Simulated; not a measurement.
**CH8BGaSSn: a spread of methods and bases**

Aim: run CH8BGaSSn under a spread of inputs, and see what each costs and gives.

Computed with an electronic-structure code, Gaussian basis. Level: the settings change from run to run.

## 1. The molecule

The geometry comes from an earlier relaxation with PBE0-D4 in a triple-zeta def2 set; it is a stationary point, not always the lowest conformer. Sn takes a core potential in def2 sets; no spin-orbit term is included.

SMILES `C[B]([SnH3])[S][GaH2]`, 13 atoms, charge 0, spin multiplicity 1.

Atoms are counted from 1 here; the program's logs count them from 0.

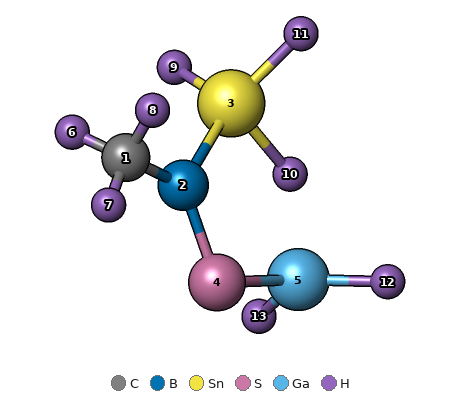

The structure; colours as in the key; atoms are numbered from 1 in the order of the file.

## 2. r2SCAN0/def2-SVPD

Options: atoms shaken by 0.15 Å.

in.yaml

```yaml
crystal:
  periodic: [false, false, false]
  atoms:
    - {symbol: C, position_ang: [-1.975788, 0.452284, 1.298770]}
    - {symbol: B, position_ang: [-0.850203, 0.090852, 0.273431]}
    - {symbol: Sn, position_ang: [1.220338, 0.227807, 0.657768]}
    - {symbol: S, position_ang: [-1.171717, -0.720737, -1.117636]}
    - {symbol: Ga, position_ang: [0.768359, -0.690070, -2.394842]}
    - {symbol: H, position_ang: [-1.891597, 1.423840, 1.970157]}
    - {symbol: H, position_ang: [-3.396723, 0.102559, 0.885610]}
    - {symbol: H, position_ang: [-1.770094, -0.000822, 2.400459]}
    - {symbol: H, position_ang: [1.958409, 1.999890, 0.780109]}
    - {symbol: H, position_ang: [1.933342, -0.290336, -0.940692]}
    - {symbol: H, position_ang: [2.352688, -0.736345, 1.636121]}
    - {symbol: H, position_ang: [1.306032, -2.358684, -2.121429]}
    - {symbol: H, position_ang: [1.247209, 0.098836, -3.436222]}
basis:
  gaussian: {orbitals: def2-SVPD}
hamiltonian: {xc: {name: r2SCAN0}}
output: {forces: true}
```

Started as:

```bash
$ dft run in.yaml --threads 4 --pin off --events-out ev --progress --plain --max-ram 10444MiB
```

Log:

```text
Functional definition: r2SCAN0
  name "r2SCAN0"
  cite "Bursch, Neugebauer, Ehlert & Grimme, J. Chem. Phys. 156, 134105 (2022) doi:10.1063/5.0086040"
  cite "Furness, Kaplan, Ning, Perdew & Sun, J. Phys. Chem. Lett. 11, 8208 (2020) doi:10.1021/acs.jpclett.0c02405"
  cite "Furness, Kaplan, Ning, Perdew & Sun, J. Phys. Chem. Lett. 11, 9248 (2020) doi:10.1021/acs.jpclett.0c03077"
  parent r2scan
  parameter a = 0.25
  parameter k0 = 0.174
  parameter k1 = 0.065
  parameter a1 = 4.9479
  exchange = (1 - a)*r2scan_x(k0 = k0, k1 = k1, a1 = a1) + a*exact_x
  correlation = r2scan_c
2068 factors; integrals over basis functions are off by at most 1.2e-3 eV
mean field evaluation 1: about -70868.1612 eV, gradient 4.3e1 eV
mean field evaluation 2: about -70863.6267 eV, gradient 5.7e1 eV
mean field evaluation 4: about -70872.7937 eV, gradient 2.7e0 eV
mean field evaluation 8: about -70872.8397 eV, gradient 1.5e-1 eV
mean field evaluation 16: about -70872.8398 eV, gradient 7.4e-5 eV
mean field -70872.83979773 eV, -2604.5288232304 hartree, gradient 1.7e-5 eV, S^2 0.000000; 0 other end points of the search recorded, 0 dependent functions left out
the calculation of the forces begins
reference -70872.83981484 eV, -2604.5288238593 hartree; 44, 44 occupied and 157, 157 virtual orbitals, 2068 factors
Total energy: -70872.83981484 eV, -2604.5288238593 hartree
Atom 0 at    -1.975788     0.452284     1.298770 Å, force    -2.947702    -0.212960     3.302730 eV/Å
Atom 1 at    -0.850203     0.090852     0.273431 Å, force    -1.481775     1.489967     3.574825 eV/Å
Atom 2 at     1.220338     0.227807     0.657768 Å, force     3.638129     1.842103     0.771611 eV/Å
Atom 3 at    -1.171717    -0.720737    -1.117636 Å, force    -1.213431    -1.434410    -4.090037 eV/Å
Atom 4 at     0.768359    -0.690070    -2.394842 Å, force     0.172396    -4.602725     3.561536 eV/Å
Atom 5 at    -1.891597     1.423840     1.970157 Å, force    -0.589279    -0.668694    -2.495256 eV/Å
Atom 6 at    -3.396723     0.102559     0.885610 Å, force     4.643045     1.331306     1.489345 eV/Å
Atom 7 at    -1.770094    -0.000822     2.400459 Å, force    -0.546021    -0.616911    -2.532344 eV/Å
Atom 8 at     1.958409     1.999890     0.780109 Å, force    -0.674736    -1.703442    -0.111314 eV/Å
Atom 9 at     1.933342    -0.290336    -0.940692 Å, force    -0.334193     0.279915    -0.046049 eV/Å
Atom 10 at     2.352688    -0.736345     1.636121 Å, force    -0.800076     0.425927    -0.385162 eV/Å
Atom 11 at     1.306032    -2.358684    -2.121429 Å, force    -0.574985     1.740717    -0.644653 eV/Å
Atom 12 at     1.247209     0.098836    -3.436222 Å, force     0.708626     2.129207    -2.395231 eV/Å
Dipole moment:    -0.039737     0.235537     0.256671 e Å
```

Wall time 11 s (4 threads of Arm Neoverse V2, shared host); peak memory 0.79 GiB.

Largest force 5.822 eV/Å, dipole 1.68 D.

## 3. r2SCANh/ANO-RCC-VTZP

in.yaml

```yaml
crystal:
  periodic: [false, false, false]
  atoms:
    - {symbol: C, position_ang: [-1.954663, 0.427638, 1.425099]}
    - {symbol: B, position_ang: [-0.878023, 0.071197, 0.353441]}
    - {symbol: Sn, position_ang: [1.332407, 0.391860, 0.676515]}
    - {symbol: S, position_ang: [-1.252507, -0.616351, -1.219902]}
    - {symbol: Ga, position_ang: [0.804506, -0.867657, -2.253488]}
    - {symbol: H, position_ang: [-1.900569, 1.491324, 1.685295]}
    - {symbol: H, position_ang: [-2.973286, 0.204814, 1.099460]}
    - {symbol: H, position_ang: [-1.764172, -0.115321, 2.358316]}
    - {symbol: H, position_ang: [2.042201, 1.948089, 0.685478]}
    - {symbol: H, position_ang: [1.917608, -0.217918, -0.922793]}
    - {symbol: H, position_ang: [2.256059, -0.587404, 1.731669]}
    - {symbol: H, position_ang: [1.297137, -2.351539, -2.276059]}
    - {symbol: H, position_ang: [1.073292, 0.221269, -3.343040]}
basis:
  gaussian: {orbitals: ANO-RCC-VTZP}
hamiltonian: {xc: {name: r2SCANh}}
output: {forces: true}
```

The command is unchanged.

Log:

```text
Functional definition: r2SCANh
  name "r2SCANh"
  cite "Bursch, Neugebauer, Ehlert & Grimme, J. Chem. Phys. 156, 134105 (2022) doi:10.1063/5.0086040"
  cite "Furness, Kaplan, Ning, Perdew & Sun, J. Phys. Chem. Lett. 11, 8208 (2020) doi:10.1021/acs.jpclett.0c02405"
  cite "Furness, Kaplan, Ning, Perdew & Sun, J. Phys. Chem. Lett. 11, 9248 (2020) doi:10.1021/acs.jpclett.0c03077"
  parent r2scan
  parameter a = 0.1
  parameter k0 = 0.174
  parameter k1 = 0.065
  parameter a1 = 4.9479
  exchange = (1 - a)*r2scan_x(k0 = k0, k1 = k1, a1 = a1) + a*exact_x
  correlation = r2scan_c
2443 factors; their error is unknown
mean field evaluation 1: about -233668.3383 eV, gradient 5.8e1 eV
mean field evaluation 2: about -233661.1044 eV, gradient 7.9e1 eV
mean field evaluation 4: about -233675.5616 eV, gradient 5.7e0 eV
mean field evaluation 8: about -233675.6447 eV, gradient 1.8e-1 eV
mean field evaluation 16: about -233675.8110 eV, gradient 4.9e-4 eV
mean field -233675.81095738 eV, -8587.4276615301 hartree, gradient 2.3e-5 eV, S^2 0.000000; 0 other end points of the search recorded, 0 dependent functions left out
the calculation of the forces begins
reference -233675.81098983 eV, -8587.4276627229 hartree; 58, 58 occupied and 259, 259 virtual orbitals, 2443 factors
Total energy: -233675.81098983 eV, -8587.4276627229 hartree
Relativity: scalar
Atom 0 at    -1.954663     0.427638     1.425099 Å, force    -0.033387     0.006943     0.024746 eV/Å
Atom 1 at    -0.878023     0.071197     0.353441 Å, force    -0.058073     0.037213     0.102913 eV/Å
Atom 2 at     1.332407     0.391860     0.676515 Å, force     0.067890     0.011043     0.007253 eV/Å
Atom 3 at    -1.252507    -0.616351    -1.219902 Å, force     0.058791    -0.047523    -0.127245 eV/Å
Atom 4 at     0.804506    -0.867657    -2.253488 Å, force     0.146152    -0.056307    -0.168176 eV/Å
Atom 5 at    -1.900569     1.491324     1.685295 Å, force    -0.008940    -0.091847    -0.010324 eV/Å
Atom 6 at    -2.973286     0.204814     1.099460 Å, force     0.082794     0.021411     0.033634 eV/Å
Atom 7 at    -1.764172    -0.115321     2.358316 Å, force    -0.020450     0.054780    -0.072268 eV/Å
Atom 8 at     2.042201     1.948089     0.685478 Å, force     0.004085    -0.013923     0.003918 eV/Å
Atom 9 at     1.917608    -0.217918    -0.922793 Å, force    -0.069695    -0.024821    -0.041977 eV/Å
Atom 10 at     2.256059    -0.587404     1.731669 Å, force     0.001918     0.012440    -0.007357 eV/Å
Atom 11 at     1.297137    -2.351539    -2.276059 Å, force    -0.109590     0.317325     0.014952 eV/Å
Atom 12 at     1.073292     0.221269    -3.343040 Å, force    -0.061496    -0.226735     0.239931 eV/Å
Dipole moment:     0.100198     0.195962     0.450996 e Å
```

It took 45 s on 4 threads of Arm Neoverse V2, shared host; peak memory 2.3 GiB.

Largest force 0.336 eV/Å, dipole 2.41 D.

## 4. PBE0/ANO-RCC-VTZP

Set apart from the defaults: high accuracy.

Changes to in.yaml since step 3:

```diff
@@ -18,3 +18,3 @@
   gaussian: {orbitals: ANO-RCC-VTZP}
-hamiltonian: {xc: {name: r2SCANh}}
-output: {forces: true}
+hamiltonian: {xc: {name: PBE0}}
+accuracy: high
```

The command is unchanged.

Log:

```text
Functional definition: PBE0
  name "PBE0"
  cite "Adamo & Barone, J. Chem. Phys. 110, 6158 (1999) doi:10.1063/1.478522"
  cite "Perdew, Burke & Ernzerhof, Phys. Rev. Lett. 77, 3865 (1996) doi:10.1103/PhysRevLett.77.3865"
  parent pbe
  parameter a = 0.25
  parameter kappa = 0.804
  parameter beta = 0.06672455060314922
  exchange = (1 - a)*pbe_x(kappa = kappa, mu = beta*pi^2/3) + a*exact_x
  correlation = pbe_c(beta = beta)
6078 factors; integrals over basis functions are off by at most 5.3e-9 eV
mean field evaluation 1: about -233650.1209 eV, gradient 5.4e1 eV
mean field evaluation 2: about -233646.1050 eV, gradient 6.8e1 eV
mean field evaluation 4: about -233656.3754 eV, gradient 4.3e0 eV
mean field evaluation 8: about -233656.5458 eV, gradient 4.1e-1 eV
mean field evaluation 16: about -233656.5462 eV, gradient 1.9e-4 eV
mean field -233656.54618481 eV, -8586.7196941963 hartree, gradient 5.8e-8 eV, S^2 0.000000; 0 other end points of the search recorded, 0 dependent functions left out
reference -233656.54619243 eV, -8586.7196944766 hartree; 58, 58 occupied and 259, 259 virtual orbitals, 6078 factors
Total energy: -233656.54619243 eV, -8586.7196944766 hartree
Relativity: scalar
```

Wall time 3.4 min (4 threads of Arm Neoverse V2, shared host); peak memory 4.6 GiB.

## 5. B2PLYP/def2-TZVPD

This run has atoms shaken by 0.15 Å, a point charge of 1.00 e beside it, relativity set to scalar.

in.yaml

```yaml
crystal:
  periodic: [false, false, false]
  atoms:
    - {symbol: C, position_ang: [-1.903054, 0.528210, 1.290624]}
    - {symbol: B, position_ang: [-0.774748, 0.224135, 0.390140]}
    - {symbol: Sn, position_ang: [1.721811, 0.220181, 0.806115]}
    - {symbol: S, position_ang: [-1.085261, -0.600303, -1.290106]}
    - {symbol: Ga, position_ang: [1.043113, -0.927626, -2.400018]}
    - {symbol: H, position_ang: [-2.195849, 1.477265, 1.733722]}
    - {symbol: H, position_ang: [-2.507709, 0.490646, 1.019857]}
    - {symbol: H, position_ang: [-1.710279, 0.158811, 2.408882]}
    - {symbol: H, position_ang: [2.317482, 1.916729, 0.847341]}
    - {symbol: H, position_ang: [1.771810, -0.166081, -0.969532]}
    - {symbol: H, position_ang: [2.549725, -0.503527, 1.949066]}
    - {symbol: H, position_ang: [1.359613, -2.347225, -1.968193]}
    - {symbol: H, position_ang: [1.181833, 0.273147, -3.400668]}
basis:
  gaussian: {orbitals: def2-TZVPD, point_charges: [{charge: 1.00, position_ang: [5.437, -0.803, -0.321]}]}
hamiltonian: {xc: {name: B2PLYP}, pseudopotentials: {relativity: scalar}}
output: {forces: true}
```

Same command.

Log:

```text
Functional definition: B2PLYP
  name "B2PLYP"
  cite "Grimme, J. Chem. Phys. 124, 034108 (2006) doi:10.1063/1.2148954"
  cite "Becke, Phys. Rev. A 38, 3098 (1988) doi:10.1103/PhysRevA.38.3098"
  cite "Lee, Yang & Parr, Phys. Rev. B 37, 785 (1988) doi:10.1103/PhysRevB.37.785"
  parameter a = 0.53
  parameter c = 0.27
  exchange = (1 - a)*b88_x + a*exact_x
  correlation = (1 - c)*lyp_c + c*(mp2_os + mp2_ss)
2198 factors; integrals over basis functions are off by at most 1.1e-3 eV
mean field evaluation 1: about -71279.3000 eV, gradient 5.9e1 eV
mean field evaluation 2: about -71279.5066 eV, gradient 5.9e1 eV
mean field evaluation 4: about -71286.7854 eV, gradient 8.5e0 eV
mean field evaluation 8: about -71287.0012 eV, gradient 7.5e-1 eV
mean field evaluation 16: about -71287.0033 eV, gradient 1.0e-3 eV
mean field -71287.00325245 eV, -2619.7490494611 hartree, gradient 6.9e-6 eV, S^2 0.000000; 0 other end points of the search recorded, 0 dependent functions left out
20 core orbitals not correlated: weight in the atoms' cores, before any rotation towards them, 1.000 or more for the frozen orbitals, at most 0.000 for the correlated occupied ones
reference -71287.00349893 eV, -2619.7490585192 hartree; 24, 24 occupied and 258, 258 virtual orbitals, 2198 factors
second order -34.39071942 eV of doubles, -0.00000000 eV of singles
the calculation of the forces begins
Total energy: -71296.28899317 eV, -2620.0902941386 hartree
Relativity: scalar
Atom 0 at    -1.903054     0.528210     1.290624 Å, force    52.041661     5.303476    27.894321 eV/Å
Atom 1 at    -0.774748     0.224135     0.390140 Å, force     1.791559    -1.607161    -2.919539 eV/Å
Atom 2 at     1.721811     0.220181     0.806115 Å, force    -3.162821     2.792575    -1.742721 eV/Å
Atom 3 at    -1.085261    -0.600303    -1.290106 Å, force     0.898733     1.160973     1.747087 eV/Å
Atom 4 at     1.043113    -0.927626    -2.400018 Å, force    -1.622257     0.784756     0.311961 eV/Å
Atom 5 at    -2.195849     1.477265     1.733722 Å, force     1.591122     1.647192    -0.233095 eV/Å
Atom 6 at    -2.507709     0.490646     1.019857 Å, force   -53.890792    -6.370514   -24.123840 eV/Å
Atom 7 at    -1.710279     0.158811     2.408882 Å, force    -0.760392    -0.452731    -2.530213 eV/Å
Atom 8 at     2.317482     1.916729     0.847341 Å, force     0.002666    -0.945425    -0.198680 eV/Å
Atom 9 at     1.771810    -0.166081    -0.969532 Å, force     1.078119     0.105403     0.868752 eV/Å
Atom 10 at     2.549725    -0.503527     1.949066 Å, force     1.494506    -1.458846     1.112153 eV/Å
Atom 11 at     1.359613    -2.347225    -1.968193 Å, force     0.477060    -0.408931    -0.415272 eV/Å
Atom 12 at     1.181833     0.273147    -3.400668 Å, force     0.297197    -0.656863     0.123331 eV/Å
Dipole moment:    -0.673479     0.130244     0.350090 e Å
```

Wall time 47 s (4 threads of Arm Neoverse V2, shared host); peak memory 1.5 GiB.

Largest force 59.387 eV/Å, dipole 3.70 D.

## 6. BLYP/def2-mTZVP

Set apart from the defaults: D4 dispersion.

in.yaml

```yaml
crystal:
  periodic: [false, false, false]
  atoms:
    - {symbol: C, position_ang: [-1.954663, 0.427638, 1.425099]}
    - {symbol: B, position_ang: [-0.878023, 0.071197, 0.353441]}
    - {symbol: Sn, position_ang: [1.332407, 0.391860, 0.676515]}
    - {symbol: S, position_ang: [-1.252507, -0.616351, -1.219902]}
    - {symbol: Ga, position_ang: [0.804506, -0.867657, -2.253488]}
    - {symbol: H, position_ang: [-1.900569, 1.491324, 1.685295]}
    - {symbol: H, position_ang: [-2.973286, 0.204814, 1.099460]}
    - {symbol: H, position_ang: [-1.764172, -0.115321, 2.358316]}
    - {symbol: H, position_ang: [2.042201, 1.948089, 0.685478]}
    - {symbol: H, position_ang: [1.917608, -0.217918, -0.922793]}
    - {symbol: H, position_ang: [2.256059, -0.587404, 1.731669]}
    - {symbol: H, position_ang: [1.297137, -2.351539, -2.276059]}
    - {symbol: H, position_ang: [1.073292, 0.221269, -3.343040]}
basis:
  gaussian: {orbitals: def2-mTZVP}
hamiltonian: {xc: {name: BLYP}, dispersion: d4}
```

The command is unchanged.

Log:

```text
Functional definition: BLYP
  name "BLYP"
  cite "Becke, Phys. Rev. A 38, 3098 (1988) doi:10.1103/PhysRevA.38.3098"
  cite "Lee, Yang & Parr, Phys. Rev. B 37, 785 (1988) doi:10.1103/PhysRevB.37.785"
  parameter beta = 0.0042
  parameter a = 0.04918
  parameter b = 0.132
  parameter c = 0.2533
  parameter d = 0.349
  exchange = b88_x(beta = beta)
  correlation = lyp_c(a = a, b = b, c = c, d = d)
1688 factors; their error is unknown
mean field evaluation 1: about -70874.9771 eV, gradient 8.0e1 eV
mean field evaluation 2: about -70792.5472 eV, gradient 1.5e2 eV
mean field evaluation 4: about -70887.9881 eV, gradient 1.6e1 eV
mean field evaluation 8: about -70888.7347 eV, gradient 2.4e-1 eV
mean field evaluation 16: about -70888.6750 eV, gradient 7.3e-4 eV
mean field -70888.67496789 eV, -2605.1107550004 hartree, gradient 7.5e-6 eV, S^2 0.000000; 0 other end points of the search recorded, 0 dependent functions left out
reference -70888.67545686 eV, -2605.1107729695 hartree; 44, 44 occupied and 112, 112 virtual orbitals, 1688 factors
Total energy: -70889.50542298 eV, -2605.1412736620 hartree
```

Wall time 2.2 s (4 threads of Arm Neoverse V2, shared host); peak memory 0.25 GiB.

## 7. SPW92/def2-SVPD

Options: charge +1, multiplicity 2.

Changes to in.yaml since step 6:

```diff
@@ -17,3 +17,6 @@
 basis:
-  gaussian: {orbitals: def2-mTZVP}
-hamiltonian: {xc: {name: BLYP}, dispersion: d4}
+  gaussian: {orbitals: def2-SVPD}
+total_charge: 1
+magnetization: {spin_polarized: true, initial_magnetization: 1}
+hamiltonian: {xc: {name: SPW92}}
+output: {forces: true}
```

Launched as before.

Log:

```text
Functional definition: SPW92
  name "SPW92"
  cite "Dirac, Proc. Camb. Phil. Soc. 26, 376 (1930) doi:10.1017/S0305004100016108"
  cite "Slater, Phys. Rev. 81, 385 (1951) doi:10.1103/PhysRev.81.385"
  cite "Perdew & Wang, Phys. Rev. B 45, 13244 (1992) doi:10.1103/PhysRevB.45.13244"
  exchange = slater_x
  correlation = pw_c
1878 factors; their error is unknown
mean field evaluation 1: about -70701.5508 eV, gradient 6.1e1 eV
mean field evaluation 2: about -70385.6550 eV, gradient 1.6e2 eV
mean field evaluation 4: about -70713.8276 eV, gradient 2.9e1 eV
mean field evaluation 8: about -70721.3089 eV, gradient 1.5e0 eV
mean field evaluation 16: about -70721.2760 eV, gradient 1.4e-2 eV
mean field evaluation 32: about -70721.2760 eV, gradient 5.4e-6 eV
mean field -70721.27595658 eV, -2598.9589548017 hartree, gradient 5.4e-6 eV, S^2 0.750824; 6 other end points of the search recorded, 0 dependent functions left out
the calculation of the forces begins
reference -70721.27602101 eV, -2598.9589571694 hartree; 44, 43 occupied and 157, 158 virtual orbitals, 1878 factors
Total energy: -70721.27602101 eV, -2598.9589571694 hartree
Atom 0 at    -1.954663     0.427638     1.425099 Å, force     1.005342     0.077698    -0.023041 eV/Å
Atom 1 at    -0.878023     0.071197     0.353441 Å, force    -1.981187    -0.574613    -0.974405 eV/Å
Atom 2 at     1.332407     0.391860     0.676515 Å, force     1.172220     0.009879    -0.209416 eV/Å
Atom 3 at    -1.252507    -0.616351    -1.219902 Å, force     0.365358     0.491635     1.126002 eV/Å
Atom 4 at     0.804506    -0.867657    -2.253488 Å, force     1.078588    -0.189651    -0.719519 eV/Å
Atom 5 at    -1.900569     1.491324     1.685295 Å, force     0.034221     0.543311     0.171335 eV/Å
Atom 6 at    -2.973286     0.204814     1.099460 Å, force    -0.431507    -0.195506    -0.381020 eV/Å
Atom 7 at    -1.764172    -0.115321     2.358316 Å, force     0.103884    -0.249494     0.501881 eV/Å
Atom 8 at     2.042201     1.948089     0.685478 Å, force    -0.358662     0.192825    -0.046812 eV/Å
Atom 9 at     1.917608    -0.217918    -0.922793 Å, force    -0.197305    -0.062550    -0.107013 eV/Å
Atom 10 at     2.256059    -0.587404     1.731669 Å, force    -0.322564    -0.218942     0.122677 eV/Å
Atom 11 at     1.297137    -2.351539    -2.276059 Å, force    -0.229206     0.014377     0.300855 eV/Å
Atom 12 at     1.073292     0.221269    -3.343040 Å, force    -0.239183     0.161033     0.238477 eV/Å
Dipole moment:    -0.302882     0.167836     0.466737 e Å
```

Run time: 7.5 s. Hardware: 4 threads of Arm Neoverse V2, shared host; peak memory 0.47 GiB.

Largest force 2.281 eV/Å, ⟨S²⟩ 0.751.

## 8. wB97X/def2-mTZVPP

This run has a point charge of 2.00 e beside it.

Changes to in.yaml since step 7:

```diff
@@ -17,6 +17,3 @@
 basis:
-  gaussian: {orbitals: def2-SVPD}
-total_charge: 1
-magnetization: {spin_polarized: true, initial_magnetization: 1}
-hamiltonian: {xc: {name: SPW92}}
-output: {forces: true}
+  gaussian: {orbitals: def2-mTZVPP, point_charges: [{charge: 2.00, position_ang: [5.399, -0.530, 0.494]}]}
+hamiltonian: {xc: {name: wB97X}}
```

Same command.

Log:

```text
Functional definition: wB97X
  name "wB97X"
  cite "Chai & Head-Gordon, J. Chem. Phys. 128, 084106 (2008) doi:10.1063/1.2834918"
  cite "Becke, J. Chem. Phys. 107, 8554 (1997) doi:10.1063/1.475007"
  parameter omega = 0.3/bohr
  parameter cx = 0.157706
  parameter cx1 = 0.726479
  parameter cx2 = 1.04760
  parameter cx3 = -5.70635
  parameter cx4 = 13.2794
  parameter css1 = -4.33879
  parameter css2 = 18.2308
  parameter css3 = -31.7430
  parameter css4 = 17.2901
  parameter cos1 = 2.37031
  parameter cos2 = -11.3995
  parameter cos3 = 6.58405
  parameter cos4 = -3.78132
  # The coefficients of nought are those of the uniform gas.
  exchange = spin_sum(e_x_unif_sr(omega)*poly(b97_u_x, 1 - cx, cx1, cx2, cx3, cx4)) + cx*exact_x_sr(omega)
      + exact_x_lr(omega)
  correlation = spin_sum(e_c_pw_same_spin*poly(b97_u_same, 1, css1, css2, css3, css4))
      + integral(e_c_pw_opposite_spin*poly(b97_u_opposite, 1, cos1, cos2, cos3, cos4))
1868 factors; their error is unknown
419 factors; integrals over basis functions are off by at most 6.1e-6 eV
mean field evaluation 1: about -70890.0107 eV, gradient 3.6e1 eV
mean field evaluation 2: about -70891.2354 eV, gradient 3.2e1 eV
mean field evaluation 4: about -70892.6342 eV, gradient 1.8e0 eV
mean field evaluation 8: about -70892.6356 eV, gradient 1.1e-1 eV
mean field evaluation 16: about -70892.8364 eV, gradient 6.6e-4 eV
mean field -70892.83639152 eV, -2605.2636844980 hartree, gradient 2.3e-5 eV, S^2 0.000000; 0 other end points of the search recorded, 0 dependent functions left out
reference -70892.83634069 eV, -2605.2636826299 hartree; 44, 44 occupied and 133, 133 virtual orbitals, 1868 factors
Total energy: -70892.83634069 eV, -2605.2636826299 hartree
```

Wall time 8.5 s (4 threads of Arm Neoverse V2, shared host); peak memory 0.7 GiB.

(Continued in part 2 of 2.)
